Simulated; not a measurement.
# C (110): a search for reconstruction, part 2 of 4

The task, for C: test whether the (110) surface reconstructs in a wider cell.

DFT PBEsol, scalar-relativistic, plane waves, PAW. The steps go on from the part before.

**4. Relaxing from a shaken start**

The upper atoms of the relaxed slab are moved at random to break the symmetry.

input.yaml reads:

```yaml
crystal:
  lattice:
    - [2.5129226041, 0.0, 0.0]
    - [0.0, 7.1076184558, 0.0]
    - [0.0, 0.0, 21.2823065103]
  atoms:
    - { symbol: C, position: [0.5, 0.5, 0.3524054123] }
    - { symbol: C, position: [0.5, 0.0, 0.3524054123] }
    - { symbol: C, position: [0.0, 0.625, 0.3524054123] }
    - { symbol: C, position: [0.0, 0.125, 0.3524054123] }
    - { symbol: C, position: [0.0, 0.75, 0.4114432474] }
    - { symbol: C, position: [0.0, 0.25, 0.4114432474] }
    - { symbol: C, position: [0.5, 0.875, 0.4114432474] }
    - { symbol: C, position: [0.5, 0.375, 0.4114432474] }
    - { symbol: C, position: [0.4831321866, -0.008318474, 0.4720770869] }
    - { symbol: C, position: [0.4991603951, 0.5018301039, 0.4707017492] }
    - { symbol: C, position: [0.0201144202, 0.1218300366, 0.4701454396] }
    - { symbol: C, position: [-0.0067750216, 0.6173465762, 0.467841924] }
    - { symbol: C, position: [0.012557762, 0.2411902168, 0.5304257358] }
    - { symbol: C, position: [-0.0258352859, 0.7491920209, 0.5269282616] }
    - { symbol: C, position: [0.490475125, 0.3675530947, 0.5302392461] }
    - { symbol: C, position: [0.5116420412, 0.8750667028, 0.5268322873] }
    - { symbol: C, position: [0.5274589792, 0.4930389097, 0.5936035661] }
    - { symbol: C, position: [0.6043147143, -0.0027882904, 0.5877487016] }
    - { symbol: C, position: [0.0830331246, 0.6322298671, 0.594619609] }
    - { symbol: C, position: [0.0870596466, 0.1138314994, 0.5842419118] }
    - { symbol: C, position: [-0.0681607409, 0.825032485, 0.6276939505] }
    - { symbol: C, position: [0.0291956692, 0.2053676405, 0.6471798527] }
    - { symbol: C, position: [0.5564715078, 0.9457301498, 0.649622279] }
    - { symbol: C, position: [0.5001379662, 0.3665780684, 0.6436912261] }
basis:
  ecutwfc: 420
kpoints:
  mp_grid: { grid: [11, 4, 1] }
hamiltonian:
  xc: pbesol
scf:
  occupations: { method: gaussian, width: 0.05 }
output:
  forces: true
  eigenvalues: true
  write_density: true
  write_potential: true
  elf: true
  volumetric_format: npy
relax:
  adjacent_minimum: "off"
  f_tol: 0.02
  max_steps: 90
  constraints: [{ sites: [0, 1, 2, 3, 4, 5, 6, 7] }]
efield:
  axis: 3
  dipole_correction: true
  ramp_width: 0.04
```

Run with:

```
$ dft run input.yaml --threads 4 --pin off --max-ram 10240MiB --backend cpu --events-out ev --progress --plain --runs-dir out
```

Log:

```text
Warning: RAYON_NUM_THREADS=4 ignored (pool sized by the plan → 4); use --threads N
Engine: dft, x86_64-unknown-linux-gnu
Pseudopotentials: kind: paw
Pseudopotential: C, paw, valence charge 4, recommended cutoff 420 eV (normal), C.paw
Functional definition: PBEsol
  exchange = pbesol_x
  correlation = pbesol_c
Crystal: 24 atoms, lattice volume = 380.121 Å³
Basis set: ecut = 420 eV, 7465 PW (Γ), exchange–correlation on 36×96×288 points (8 copies of the dense FFT grid, shifted against one another)
Bands: 72, of which v1, the nominal top of the filled ones, is band 48 counted from 1 (47 counted from 0)
Symmetry: 1 space group operations
Space group: P1 (ITA 1), of the structure as read, at distance tolerance 7.2e-5 Å
k-points: 23 of 44 (time reversal used)
Non-local potential: C, projectors of the file, l = 0: 2, l = 1: 2, l = 2: 1
PAW form: soft (Blöchl's): semilocal exchange-correlation on the pseudo side does not see the compensation charge
PAW frozen core: C, regenerated for the run's functional, and the local potential with it (the file was generated under x = pbe(κ = 0.804, μ = 0.2195149727645171), c = pbe(β = 0.06672455060314922))
PAW one-centre angular grid: C, 110 points (default); XC on 64 Gauss nodes
Initial density: superposition of atomic densities (neutral atoms: chi_scale 0, normalization atom), corrected by the library's trained network
Initial wavefunctions: pseudopotential atomic-orbital guess
Functional: x = pbesol(κ = 0.804, μ = 0.12345679012345678), c = pbesol(β = 0.046)
SCF iter   1: F=—  HF=-5896.867095 eV  |F-HF|=—  |Δ(HF+E_count)|=         —  Δρ=1.39e-2  dr2=3.73e0  ethr=1.77e-3  p=-0.012 e·Å  D=-5.62e-3 V/Å  ΔV_dip=0.12 eV  dr2_dipole=6.67e-1  V_vac-E_F(+/−)=5.20/5.08 eV  ⟨swp⟩=12.2  Hψ=11830  notcnv=0  defer=268
efield: sawtooth ramp at fractional position 0.9810 (placed from the atoms, in the widest stretch of the axis that holds none; the zero of the levels goes with the place), width 0.0400; the density the first Hamiltonian is built on has a dipole p = -0.012 e·Å; the dipole correction subtracts the counter field D = -5.62e-3 V/Å, which shifts the + side's vacuum level by +0.12 eV against the − side's; the planar-averaged density in the ramp window peaks in size at 1.4e-5 e/Å³
preconditioner: auto → LDOS  [metal: Δε(μ)=0.045 eV  Ē_g=14.802 eV  σ=0.050 eV  W_gap=0.45  n_scr=58 (ndim 8)  ℏωp=18.7 eV  f_vac=0.560  D(μ)=6.60/eV (n_scr^D=36)  β→1.0]
SCF iter   2: F=—  HF=-5896.655467 eV  |F-HF|=—  |Δ(HF+E_count)|=   2.12e-1  Δρ=1.27e-2  dr2=1.23e0  ethr=1.77e-3  p=0.014 e·Å  D=6.64e-3 V/Å  ΔV_dip=-0.14 eV  dr2_dipole=1.50e-3  V_vac-E_F(+/−)=5.63/5.77 eV  ⟨swp⟩=3.5  Hψ=2963  notcnv=0  defer=432
SCF iter   3: F=—  HF=-5896.505660 eV  |F-HF|=—  |Δ(HF+E_count)|=   1.50e-1  Δρ=4.81e-3  dr2=2.49e-1  ethr=1.29e-3  p=0.043 e·Å  D=2.06e-2 V/Å  ΔV_dip=-0.44 eV  dr2_dipole=4.86e-4  V_vac-E_F(+/−)=5.36/5.79 eV  ⟨swp⟩=2.6  Hψ=2147  notcnv=0  defer=432
SCF iter   4: F=—  HF=-5896.477402 eV  |F-HF|=—  |Δ(HF+E_count)|=   2.83e-2  Δρ=1.84e-3  dr2=4.46e-2  ethr=2.59e-4  p=0.043 e·Å  D=2.07e-2 V/Å  ΔV_dip=-0.44 eV  dr2_dipole=2.03e-5  V_vac-E_F(+/−)=5.46/5.90 eV  ⟨swp⟩=2.3  Hψ=2099  notcnv=0  defer=433
SCF iter   5: F=—  HF=-5896.472632 eV  |F-HF|=—  |Δ(HF+E_count)|=   4.77e-3  Δρ=9.60e-4  dr2=1.05e-2  ethr=4.65e-5  p=0.053 e·Å  D=2.51e-2 V/Å  ΔV_dip=-0.53 eV  dr2_dipole=1.35e-3  V_vac-E_F(+/−)=5.46/5.99 eV  ⟨swp⟩=2.2  Hψ=2189  notcnv=0  defer=433
SCF iter   6: F=—  HF=-5896.472015 eV  |F-HF|=—  |Δ(HF+E_count)|=   6.16e-4  Δρ=5.18e-4  dr2=2.71e-3  ethr=1.09e-5  p=0.055 e·Å  D=2.62e-2 V/Å  ΔV_dip=-0.56 eV  dr2_dipole=5.11e-4  V_vac-E_F(+/−)=5.47/6.03 eV  ⟨swp⟩=2.3  Hψ=1882  notcnv=0  defer=433
SCF iter   7: F=—  HF=-5896.472262 eV  |F-HF|=—  |Δ(HF+E_count)|=   2.47e-4  Δρ=2.54e-4  dr2=5.42e-4  ethr=2.82e-6  p=0.055 e·Å  D=2.64e-2 V/Å  ΔV_dip=-0.56 eV  dr2_dipole=9.17e-5  V_vac-E_F(+/−)=5.48/6.04 eV  ⟨swp⟩=2.1  Hψ=1757  notcnv=0  defer=433
SCF iter   8: F=—  HF=-5896.472250 eV  |F-HF|=—  |Δ(HF+E_count)|=   1.19e-5  Δρ=1.30e-4  dr2=1.18e-4  ethr=5.65e-7  p=0.055 e·Å  D=2.62e-2 V/Å  ΔV_dip=-0.56 eV  dr2_dipole=8.15e-6  V_vac-E_F(+/−)=5.48/6.04 eV  ⟨swp⟩=2.4  Hψ=2148  notcnv=0  defer=433
SCF iter   9: F=—  HF=-5896.472250 eV  |F-HF|=—  |Δ(HF+E_count)|=   2.26e-7  Δρ=4.29e-5  dr2=1.41e-5  ethr=1.23e-7  p=0.055 e·Å  D=2.60e-2 V/Å  ΔV_dip=-0.55 eV  dr2_dipole=3.88e-6  V_vac-E_F(+/−)=5.48/6.04 eV  ⟨swp⟩=2.7  Hψ=2241  notcnv=0  defer=433
SCF iter  10: F=-5896.472253 eV  HF=-5896.472252 eV  |F-HF|=4.37e-7  |Δ(HF+E_count)|=   2.32e-6  Δρ=1.29e-5  dr2=1.06e-6  ethr=1.04e-8  p=0.054 e·Å  D=2.59e-2 V/Å  ΔV_dip=-0.55 eV  dr2_dipole=1.40e-7  V_vac-E_F(+/−)=5.48/6.03 eV  ⟨swp⟩=32.3  Hψ=21529  notcnv=0
SCF 1 converged in 10 iterations: F = -5896.472253 eV  dr2 = 1.06e-6
relax step   1: F+E_penalty+E_count = -5896.47225259 eV  Δ(F+E_penalty+E_count) = +0.000e0 eV  max|allowed force component| = 8.499e0 eV/Å  Δτ_max = 0.0000 Å  (10 SCF iters, dr2 threshold 1.00e-5 eV, accepted)
[... from here on, the SCF cycles and remarks between the steps are left out ...]
relax step   2: F+E_penalty+E_count = -5901.44561956 eV  Δ(F+E_penalty+E_count) = -4.973e0 eV  max|allowed force component| = 6.374e0 eV/Å  Δτ_max = 0.1916 Å  (7 SCF iters, dr2 threshold 1.00e-4 eV, accepted)
relax step   3: F+E_penalty+E_count = -5904.11663193 eV  Δ(F+E_penalty+E_count) = -2.671e0 eV  max|allowed force component| = 2.936e0 eV/Å  Δτ_max = 0.1949 Å  (7 SCF iters, dr2 threshold 1.00e-4 eV, accepted)
relax step   4: F+E_penalty+E_count = -5905.25836584 eV  Δ(F+E_penalty+E_count) = -1.142e0 eV  max|allowed force component| = 2.223e0 eV/Å  Δτ_max = 0.2000 Å  (7 SCF iters, dr2 threshold 1.00e-4 eV, accepted)
relax step   5: F+E_penalty+E_count = -5905.80901835 eV  Δ(F+E_penalty+E_count) = -5.507e-1 eV  max|allowed force component| = 6.821e-1 eV/Å  Δτ_max = 0.2000 Å  (7 SCF iters, dr2 threshold 1.00e-4 eV, accepted)
relax step   6: F+E_penalty+E_count = -5905.84334712 eV  Δ(F+E_penalty+E_count) = -3.433e-2 eV  max|allowed force component| = 3.237e-1 eV/Å  Δτ_max = 0.0436 Å  (5 SCF iters, dr2 threshold 4.38e-5 eV, accepted)
relax step   7: F+E_penalty+E_count = -5905.84931269 eV  Δ(F+E_penalty+E_count) = -5.966e-3 eV  max|allowed force component| = 5.185e-2 eV/Å  Δτ_max = 0.0109 Å  (7 SCF iters, dr2 threshold 9.87e-6 eV, accepted)
relax step   8: F+E_penalty+E_count = -5905.84945351 eV  Δ(F+E_penalty+E_count) = -1.408e-4 eV  max|allowed force component| = 1.486e-2 eV/Å  Δτ_max = 0.0038 Å  (8 SCF iters, accepted)
WARN: The output density's exchange-correlation potential varies sharply where the density is thin. Do not read a vacuum level from v_tot or v_xc, or from such a field of the output density. On a cell that repeats whose density bears no net charge and no dipole along the vacuum's axis use v_es (v_loc + v_h of the components); under efield.dipole_correction with no amplitude use v_es + v_field, which holds any external_charges[].barrier, or the levels of the report's work_function block, which leave it out; under a non-zero efield.amplitude the vacuum is tilted and has no level; on a cell that repeats and bears such a dipole with no correction it is tilted too, and efield.dipole_correction with no amplitude gives each side of its ramp a level where efield: is served; in a cell that repeats whose density bears a net charge (total_charge, or a fill off its count) it is curved and has none; of a slab under crystal.periodic whose density bears no net charge use v_es, which has a level on each side, short of where the two are joined; of another it falls or rises all the way out and has none; of a slab beside external_charges read slab_vacuum_level instead, which it has where they leave it neutral. The grid or the basis barely resolves most such structure, and the values can differ between equally converged runs; as a rule a tighter scf.convergence.dr2_threshold does not remove it. Where the density itself ripples (under the LDA too) a higher basis.ecutwfc lessens it. The files hold the spikes' plane waves up to the density's cutoff. Files: v_tot_of_output_density and the like, and their columns of v_z.tsv (output.write_potential); v_xc_of_output_density and the like, and their columns of v_comp_z.tsv (output.write_potential_components). Measured: with its Gaussian average of σ = 0.25 Å subtracted twice, the exchange-correlation potential is over 0.1 eV at 150 of the grid points where the equally averaged density (valence and model cores) is under 1e-3 e/Å³, and 0.209 eV at the most among them, at an averaged density of 2.7e-7 e/Å³. The input density's (outcome.potential() and, of a run that writes arrays, v_tot and v_xc) is over 0.1 eV, so measured, at 80 points of its own thin density, 0.272 eV at the most. See output.write_potential in the manual, Limitations
SCF converged after 8 iterations
Free energy (F): -5905.849454 eV
Harris-Foulkes:  -5905.849454 eV  (|F-HF|=2.55e-9)
Internal energy: -5905.843504 eV  (E = F + TS)
E sigma→0 (E₀):  -5905.846479 eV
Entropy (-TS):   -0.005949 eV (-0.248 meV/atom)
Fermi energy:    1.114791 eV
Dipole field:    D = 0.029711 V/Å  (p = 0.062413 e·Å, saw-weighted, corrected)
Work function:   Φ+ = 5.4759 eV   Φ− = 6.1082 eV
Levels:          The Fermi level and band energies are counted from a zero that moves with the ramp; work functions are not
--- Per-component energies (eV) ---
  E_band       = -754.567445
  E_kinetic    = 2186.222852
  E_local      = -71772.699175  (includes V_loc(G=0)·N_el)
  E_nonlocal   = 645.202466
  E_hartree    = 34888.731134
  E_xc         = -1149.320670
  E_vxc        = -1429.952816  (∫ρ·V_xc dr)
  E_paw        = -2286.657660  (= ΣΔE_a)
  E_vpaw       = -160.939137  (= ΣTr[D̂ρ^β])
  E_aug_tail   = 0.000202  (compensation charges beyond the density's cutoff)
  E_efield     = 0.000927  (sawtooth field / dipole correction)
  E_vefield    = 0.135712  (∫n·V_field dr)
  E_ewald      = 31582.170007
  E_core_change = 0.506412  (= ΣΔE_core)
  E_smearing   = -0.005949  (= −TS)
  E_closure    = -0.000000  (closes the sum)
  Σ components = -5905.849454   (vs F -5905.849454, Δ=0.00e0)
--- Forces (eV/Å), atoms counted from 1 ---
  atom   1  C      0.00003158     4.45976589     1.16690194
  atom   2  C     -0.00001921     4.46005633     1.16732512
  atom   3  C      0.00003834    -4.46007508     1.16716562
  atom   4  C     -0.00004738    -4.45981613     1.16665472
  atom   5  C     -0.00001620     1.01383360    -1.16713530
  atom   6  C     -0.00001701     1.01399880    -1.16802961
  atom   7  C      0.00002643    -1.01389346    -1.16665966
  atom   8  C      0.00002984    -1.01364201    -1.16751729
  atom   9  C     -0.00035605    -0.00085755    -0.00333989
  atom  10  C     -0.00037879     0.00148050    -0.00160064
  atom  11  C      0.00021983    -0.00341627     0.00152154
  atom  12  C      0.00028572     0.00023058    -0.00290627
  atom  13  C     -0.00005063    -0.00182674     0.00110415
  atom  14  C      0.00038987     0.00239294    -0.00122979
  atom  15  C      0.00015812    -0.00225923     0.00119117
  atom  16  C     -0.00008507    -0.00085023    -0.00414101
  atom  17  C     -0.00189304     0.01244186     0.00888430
  atom  18  C     -0.00072264    -0.00210801    -0.00053401
  atom  19  C      0.00184351     0.00224873    -0.00250398
  atom  20  C      0.00062305    -0.00065467     0.00543114
  atom  21  C      0.00136226     0.00357688     0.00929620
  atom  22  C     -0.00093777    -0.01485517    -0.00621872
  atom  23  C     -0.00120146    -0.00682523     0.00476769
  atom  24  C      0.00071666     0.01105213    -0.00843140
  max |Σ_I F_I| component: 3.99e-6 eV/Å
--- Band table (eV; the first three rows and the last of 23) ---
  k-point 0: bands = ["-20.6978", "-19.3144", "-18.5108", "-18.3308", "-17.1666", "-17.0584", "-16.9878", "-15.3103", "-14.9491", "-14.2763", "-12.3366", "-11.9922", "-11.8900", "-11.0877", "-10.9908", "-10.6516", "-8.4239", "-8.1326", "-7.9892", "-7.8768", "-7.5373", "-5.8659", "-5.5125", "-5.2816", "-5.2629", "-4.8348", "-4.7997", "-4.7556", "-4.1730", "-3.6829", "-3.2012", "-3.1255", "-3.0274", "-3.0170", "-2.8550", "-2.6038", "-2.5395", "-2.4328", "-2.2770", "-2.0111", "-1.7052", "-1.4086", "-0.5577", "-0.1197", "0.4194", "0.6846", "0.8096", "1.2868", "1.3076", "1.9478", "2.8846", "4.2782", "5.5796", "6.0864", "6.4984", "6.6174", "6.6298", "6.6871", "6.8970", "7.3866", "7.5362", "7.9185", "8.0523", "8.1252", "8.2527", "8.3408", "8.5010", "8.6601", "9.0159", "9.1667", "9.5239", "9.5243"]
[... 3 lines left out ...]
--- Relaxed structure (8 steps of the walk, 8 accepted, 0 SCFs on fresh bases) ---
  F+E_penalty+E_count = -5905.84945351 eV   max|allowed force component| = 1.486e-2 eV/Å
  atoms:
    - { symbol: C, position: [0.5, 0.5, 0.3524054123] }
    - { symbol: C, position: [0.5, 0.0, 0.3524054123] }
    - { symbol: C, position: [0.0, 0.625, 0.3524054123] }
    - { symbol: C, position: [0.0, 0.125, 0.3524054123] }
    - { symbol: C, position: [0.0, 0.75, 0.4114432474] }
    - { symbol: C, position: [0.0, 0.25, 0.4114432474] }
    - { symbol: C, position: [0.5, 0.875, 0.4114432474] }
    - { symbol: C, position: [0.5, 0.375, 0.4114432474] }
    - { symbol: C, position: [0.5000032821674983, 0.0010115007137223254, 0.4705511011318292] }
    - { symbol: C, position: [0.5000020837066723, 0.5010075166832668, 0.47054914904409495] }
    - { symbol: C, position: [1.513858013577108e-7, 0.12399547328563718, 0.4705466812690809] }
    - { symbol: C, position: [-3.0000221591692678e-6, 0.6239863582775029, 0.4705497070545705] }
    - { symbol: C, position: [1.5474265020793932e-6, 0.2506050547657809, 0.5292155199737034] }
    - { symbol: C, position: [-8.540988731929666e-6, 0.7505731436424395, 0.5292216457834811] }
    - { symbol: C, position: [0.49999977717995575, 0.3743936197921685, 0.5292162038806013] }
    - { symbol: C, position: [0.4999981956798197, 0.8744056374556722, 0.5292250513767505] }
    - { symbol: C, position: [0.5000056652038948, 0.5047791289985711, 0.5898462115845567] }
    - { symbol: C, position: [0.5000096494216162, 0.004923265345163811, 0.5898497875612118] }
    - { symbol: C, position: [-1.690203212354106e-5, 0.6200394777809386, 0.5898493137904057] }
    - { symbol: C, position: [4.001741747096207e-6, 0.12016312673420472, 0.5898522153222835] }
    - { symbol: C, position: [-1.9002507955447854e-5, 0.764781202250362, 0.6393421575794198] }
    - { symbol: C, position: [1.7157678623244152e-5, 0.26480555701120173, 0.6394147338144597] }
    - { symbol: C, position: [0.5000027601321292, 0.8602119134429155, 0.639358904118249] }
    - { symbol: C, position: [0.5000036339901646, 0.3601879784966403, 0.6394255224971642] }
```

It took 3.5 min on 4 threads of Intel Xeon Platinum 8259CL at 2.50GHz (Skylake/Cascade Lake), shared host; peak memory 1.2 GiB.

Relaxation path:

| step | E - E(step 1) (eV/cell) | largest force component (eV/Å) |
| --- | --- | --- |
| 1 | 0.0000 | 8.4985 |
| 2 | -4.9734 | 6.3740 |
| 3 | -7.6444 | 2.9358 |
| 4 | -8.7861 | 2.2227 |
| 5 | -9.3368 | 0.6821 |
| 6 | -9.3711 | 0.3237 |
| 7 | -9.3771 | 0.0518 |
| 8 | -9.3772 | 0.0149 |

Step 1 is the start.

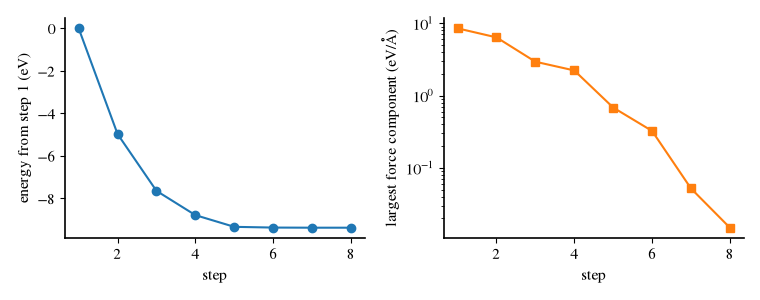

Energy and largest force along the relaxation.

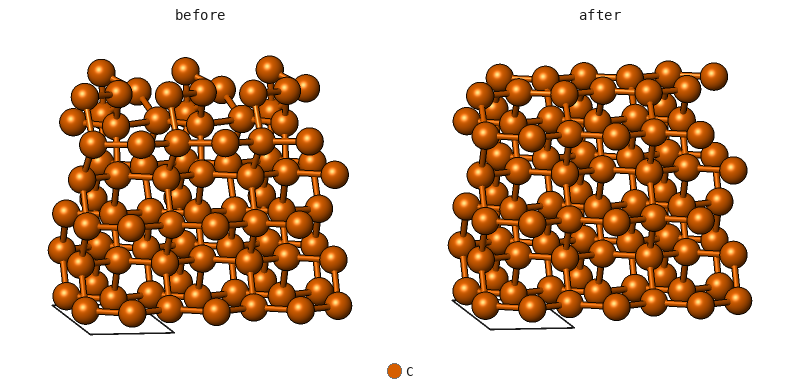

Before and after, at one scale.

This gives work function 5.48 eV (top face), 6.11 eV (bottom face); dipole along +c 0.062 e·Å per cell.

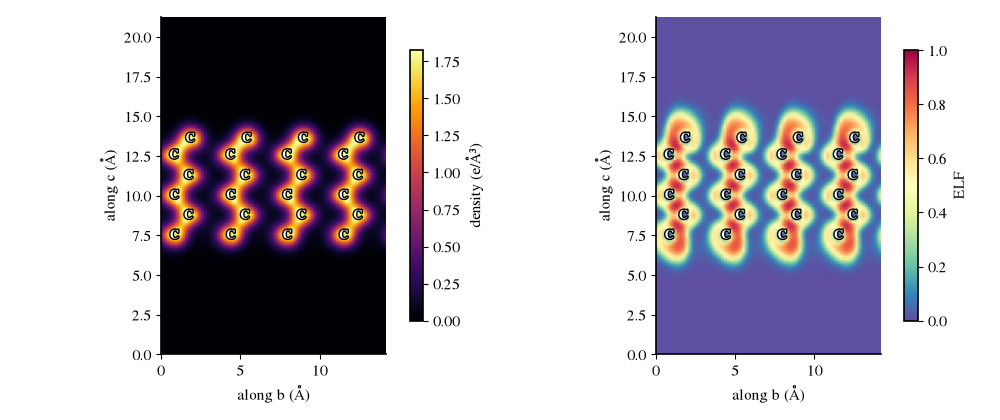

Density (left) and ELF (right) in a lattice plane of the grid's cell (edges 7.11 and 21.28 Å, at 0.000 of the third edge), which holds C. Only atoms in the plane are labelled. Both are smooth fields of the valence electrons: close to the nuclei they are not physical.

Maxima of ELF outside the ion cores: 0.95 on the C–C line, 0.7 Å from C; 0.85 beside C, off the lines to its neighbours, 0.8 Å from C.

[end of part 2 of 4]
